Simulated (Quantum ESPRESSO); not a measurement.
## The states of the two spins in GdCu

Wanted: the exchange-split electronic structure of GdCu.

Calculated with Quantum ESPRESSO 7.5; PBE with U = 7.5 eV on Gd f (atomic projectors); plane waves with SSSP 1.3 efficiency PBE potentials, no spin-orbit coupling.

### Step 1. The structure

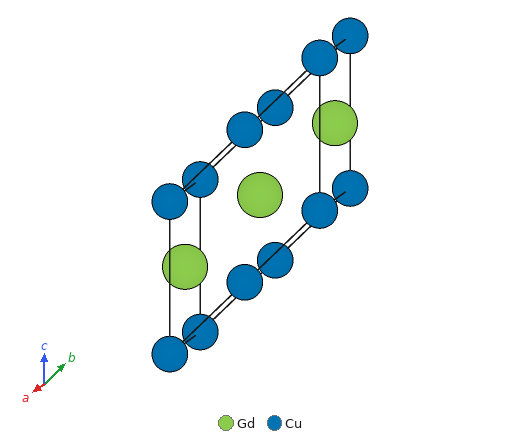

The starting structure, seen slightly off an axis (gadolinium green, copper blue). Some periodic images of atoms are drawn too.

The cell comes from the Crystallography Open Database.

### Step 2. The magnetic state

This state came out lowest in a comparison of starts that is told elsewhere.

Contents of pw.in:

```
&CONTROL
  calculation = 'scf'
  prefix = 'pwscf'
  outdir = './tmp'
  pseudo_dir = './pseudo'
  disk_io = 'low'
/
&SYSTEM
  ibrav = 0
  celldm(1) = 8
  nat = 4
  ntyp = 3
  ecutwfc = 55
  ecutrho = 440
  nbnd = 42
  occupations = 'smearing'
  smearing = 'fd'
  degauss = 0.00999582
  nspin = 2
  starting_magnetization(1) = 0.3889
  starting_magnetization(2) = -0.3889
  starting_magnetization(3) = 0
/
&ELECTRONS
  conv_thr = 8d-09
  electron_maxstep = 150
  mixing_beta = 0.3
/
ATOMIC_SPECIES
Gd1   157.2500 Gd.paw.z_18.atompaw.wentzcovitch.v1.2.upf
Gd2   157.2500 Gd.paw.z_18.atompaw.wentzcovitch.v1.2.upf
Cu     63.5460 Cu.paw.z_11.ld1.psl.v1.0.0-low.upf
CELL_PARAMETERS alat
   0.8272276110549    0.0000000000000    0.0000000000000
   0.0000000000000    1.6544552221099    0.0000000000000
   0.0000000000000    0.8272276110549    0.8272276110549
ATOMIC_POSITIONS crystal
Gd1     0.5000000000    0.0000000000    0.5000000000
Gd2     0.5000000000    0.5000000000    0.5000000000
Cu      0.0000000000    0.0000000000    0.0000000000
Cu      0.0000000000    0.5000000000    0.0000000000
K_POINTS automatic
8 4 8 0 0 0
HUBBARD {atomic}
U Gd1-4f 7.5000
U Gd2-4f 7.5000
```

Started as:

```console
$ OMP_NUM_THREADS=1 mpirun -n 4 pw.x -nk 4 -in pw.in > pw.out
```

Output:

```text
Program PWSCF v.7.5 starts

     file Gd.paw.z_18.atompaw.wentzcovitch.v1.2.upf: wavefunction(s)  6S 0P 5D 0D 4F 0F renormalized
     file Gd.paw.z_18.atompaw.wentzcovitch.v1.2.upf: wavefunction(s)  6S 0P 5D 0D 4F 0F renormalized
     file Cu.paw.z_11.ld1.psl.v1.0.0-low.upf: wavefunction(s)  4S 3D renormalized
     Message from routine setup:
     using ibrav=0 with symmetry is DISCOURAGED, use correct ibrav instead

     K-points division:     npool     =       4
     Subspace diagonalization in iterative solution of the eigenvalue problem:

     bravais-lattice index     =            0
     lattice parameter (alat)  =       8.0000  a.u.
     unit-cell volume          =     579.6623 (a.u.)^3
     number of atoms/cell      =            4
     number of atomic types    =            3
     number of electrons       =        58.00
     number of Kohn-Sham states=           42
     kinetic-energy cutoff     =      55.0000  Ry
     charge density cutoff     =     440.0000  Ry
     scf convergence threshold =      8.0E-09
     mixing beta               =       0.3000
     number of iterations used =            8  plain     mixing
     Exchange-correlation= SLA  PW   PBX  PBC
                           (   1   4   3   4   0   0   0)
     Hubbard projectors: atomic
     Hubbard parameters of DFT+U (Dudarev formulation) in eV:
     U(Gd1-4f) =  7.5000
     U(Gd2-4f) =  7.5000

     Internal variables: lda_plus_u =T, lda_plus_u_kind = 0

     Internal variables: orbital_resolved =F, hub_pot_fix =F, apply_U = F

     celldm(1)=   8.000000  celldm(2)=   0.000000  celldm(3)=   0.000000
     celldm(4)=   0.000000  celldm(5)=   0.000000  celldm(6)=   0.000000

     crystal axes: (cart. coord. in units of alat)
               a(1) = (   0.827228   0.000000   0.000000 )
               a(2) = (   0.000000   1.654455   0.000000 )
               a(3) = (   0.000000   0.827228   0.827228 )

     reciprocal axes: (cart. coord. in units 2 pi/alat)
               b(1) = (  1.208857  0.000000  0.000000 )
               b(2) = (  0.000000  0.604429 -0.604429 )
               b(3) = (  0.000000  0.000000  1.208857 )

     PseudoPot. # 1 for Gd read from file:
     Gd.paw.z_18.atompaw.wentzcovitch.v1.2.upf
     Pseudo is Projector augmented-wave + core cor, Zval = 18.0

     PseudoPot. # 2 for Gd read from file:
     Gd.paw.z_18.atompaw.wentzcovitch.v1.2.upf
     Pseudo is Projector augmented-wave + core cor, Zval = 18.0

     PseudoPot. # 3 for Cu read from file:
     Cu.paw.z_11.ld1.psl.v1.0.0-low.upf
     Pseudo is Projector augmented-wave + core cor, Zval = 11.0

     atomic species   valence    mass     pseudopotential
     Gd1              18.00   157.25000     Gd( 1.00)
     Gd2              18.00   157.25000     Gd( 1.00)
     Cu               11.00    63.54600     Cu( 1.00)

     Starting magnetic structure
     atomic species   magnetization
     Gd1             0.389
     Gd2            -0.389
     Cu              0.000

     16 Sym. Ops., with inversion, found ( 8 have fractional translation)

   Cartesian axes

     site n.     atom                  positions (alat units)
         1        Gd1    tau(   1) = (   0.4136138   0.4136138   0.4136138  )
         2        Gd2    tau(   2) = (   0.4136138   1.2408414   0.4136138  )
         3        Cu     tau(   3) = (   0.0000000   0.0000000   0.0000000  )
         4        Cu     tau(   4) = (   0.0000000   0.8272276   0.0000000  )

     number of k points=    45  Fermi-Dirac smearing, width (Ry)=  0.0100
                       cart. coord. in units 2pi/alat
        k(    1) = (   0.0000000   0.0000000   0.0000000), wk =   0.0039062
        k(    2) = (   0.0000000   0.0000000   0.1511071), wk =   0.0156250
        k(    3) = (   0.0000000   0.0000000   0.3022143), wk =   0.0156250
        k(    4) = (   0.0000000   0.0000000   0.4533214), wk =   0.0156250
        k(    5) = (   0.0000000   0.0000000  -0.6044286), wk =   0.0039062
        [... 40 further k-points ...]

     Dense  grid:    90353 G-vectors     FFT dimensions: (  45,  90,  64)

     Smooth grid:    31931 G-vectors     FFT dimensions: (  32,  64,  45)

     Generating pointlists ...
     new r_m :   0.2955 (alat units)  2.3641 (a.u.) for type    1
     new r_m :   0.2955 (alat units)  2.3641 (a.u.) for type    2
     new r_m :   0.2955 (alat units)  2.3641 (a.u.) for type    3

     Initial potential from superposition of free atoms

     starting charge      57.9892, renormalised to      58.0000

     STARTING HUBBARD OCCUPATIONS:

     =================== HUBBARD OCCUPATIONS ===================
     ------------------------ ATOM    1 ------------------------
     Tr[ns(  1)] (up, down, total) =   7.00000  0.00000  7.00000
     Atomic magnetic moment for atom   1 =   7.00000
     [... lines left out ...]
     ------------------------ ATOM    2 ------------------------
     Tr[ns(  2)] (up, down, total) =   0.00000  7.00000  7.00000
     Atomic magnetic moment for atom   2 =  -7.00000
     [... lines left out ...]
     Number of occupied Hubbard levels =   14.0000

     Atomic wfc used for Hubbard projectors are NOT orthogonalized

     Starting wfcs are   82 randomized atomic wfcs
     Checking if some PAW data can be deallocated...

     Self-consistent Calculation

     iteration #  1     ecut=    55.00 Ry     beta= 0.30
     Davidson diagonalization with overlap
     ethr =  1.00E-02,  avg # of iterations =  2.0

     =================== HUBBARD OCCUPATIONS ===================
     ------------------------ ATOM    1 ------------------------
     Tr[ns(  1)] (up, down, total) =   7.00143  0.02014  7.02157
     Atomic magnetic moment for atom   1 =   6.98128
     [... lines left out ...]
     ------------------------ ATOM    2 ------------------------
     Tr[ns(  2)] (up, down, total) =   0.01924  7.00112  7.02036
     Atomic magnetic moment for atom   2 =  -6.98189
     [... lines left out ...]
     Number of occupied Hubbard levels =   14.0419

     total energy              =   -1793.95095319 Ry
     estimated scf accuracy    <       0.59324409 Ry

     total magnetization       =     0.02 Bohr mag/cell
     absolute magnetization    =    15.43 Bohr mag/cell

     iteration #  2     ecut=    55.00 Ry     beta= 0.30
     Davidson diagonalization with overlap
     ethr =  1.02E-03,  avg # of iterations =  2.0

     total energy              =   -1794.09819313 Ry
     estimated scf accuracy    <       0.30002697 Ry

     total magnetization       =    -0.01 Bohr mag/cell
     absolute magnetization    =    15.29 Bohr mag/cell

     [... further iterations left out ...]

     iteration # 11     ecut=    55.00 Ry     beta= 0.30
     Davidson diagonalization with overlap
     ethr =  4.55E-10,  avg # of iterations =  4.4

     total energy              =   -1794.23838961 Ry
     estimated scf accuracy    <       0.00000009 Ry

     total magnetization       =    -0.00 Bohr mag/cell
     absolute magnetization    =    14.93 Bohr mag/cell

     iteration # 12     ecut=    55.00 Ry     beta= 0.30
     Davidson diagonalization with overlap
     ethr =  1.56E-10,  avg # of iterations =  4.1

     Magnetic moment per site  (integrated on atomic sphere of radius R)
     atom   1 (R=0.296)  charge= 15.6159  magn=  7.1815
     atom   2 (R=0.296)  charge= 15.6159  magn= -7.1815
     atom   3 (R=0.296)  charge= 10.5896  magn=  0.0000
     atom   4 (R=0.296)  charge= 10.5896  magn= -0.0000

     End of self-consistent calculation

     =================== HUBBARD OCCUPATIONS ===================
     ------------------------ ATOM    1 ------------------------
     Tr[ns(  1)] (up, down, total) =   7.00307  0.01627  7.01934
     Atomic magnetic moment for atom   1 =   6.98681
     [... lines left out ...]
     ------------------------ ATOM    2 ------------------------
     Tr[ns(  2)] (up, down, total) =   0.01627  7.00307  7.01934
     Atomic magnetic moment for atom   2 =  -6.98681
     [... lines left out ...]
     Number of occupied Hubbard levels =   14.0387

     [... lines left out ...]
     the Fermi energy is    13.0941 ev

!    total energy              =   -1794.23838974 Ry
     total all-electron energy =     -7987.997922 Ry
     estimated scf accuracy    <          4.8E-09 Ry
     smearing contrib. (-TS)   =      -0.01228046 Ry
     internal energy E=F+TS    =   -1794.22610929 Ry

     The total energy is F=E-TS. E is the sum of the following terms:
     one-electron contribution =    -253.93760161 Ry
     hartree contribution      =     184.55499521 Ry
     xc contribution           =    -136.38412606 Ry
     ewald contribution        =    -477.54813832 Ry
     Hubbard energy            =       0.00724972 Ry
     one-center paw contrib.   =   -1110.91848823 Ry

     total magnetization       =     0.00 Bohr mag/cell
     absolute magnetization    =    14.93 Bohr mag/cell

     convergence has been achieved in  12 iterations

=------------------------------------------------------------------------------=
   JOB DONE.
=------------------------------------------------------------------------------=
```

Run time: 1.7 min. Hardware: 4 MPI ranks of Intel Xeon Platinum 8488C (Sapphire Rapids), shared host; peak memory 1.6 GiB.

Spin moment in the atom's sphere by atom:

```tsv
atom	spin moment in the atom's sphere (μB)
Gd1	7.18
Gd2	-7.18
Cu3	0.00
Cu4	0.00
```

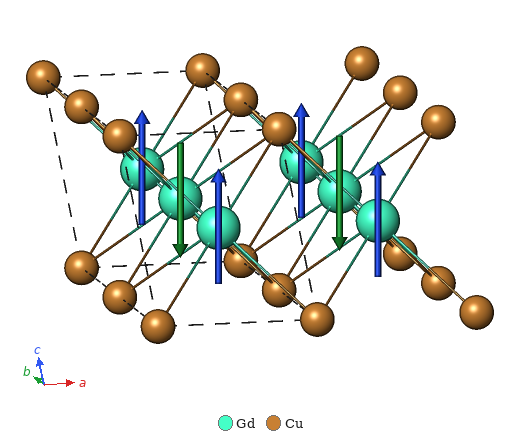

Spin moment in the atom's sphere as arrows, the longest 7.18 μB. Up and down stand for the sign. Arrows give size and sign along the axis of quantisation, drawn up and down the page. The two directions have two colours. 2×1×1 cells are drawn. Some periodic images of atoms are drawn too.

This step gave:

| Quantity | Value |
| --- | --- |
| smearing term TS | 0.1671 eV |
| magnetization | 0 μB |
| absolute magnetization | 14.93 μB |
| final state | antiferromagnetic |

(Part 1 of 2 ends here.)

[Logs and program files are shortened in this print: banners, set-up blocks, solver, clock and traceback lines can be left out without a mark of their own.]

[Logs are printed without paths, hosts, clocks, repeated set-up lines and the standing remarks that a program may print on its own settings, such as how far it seeks lower states.]

[Hosts, paths, dates, database ids (printed as entryN), source tags and the programs' standing remarks are cut or masked in the printed files.]

[Where a cell is said to come from a database of computed structures, the database is the Materials Project.]
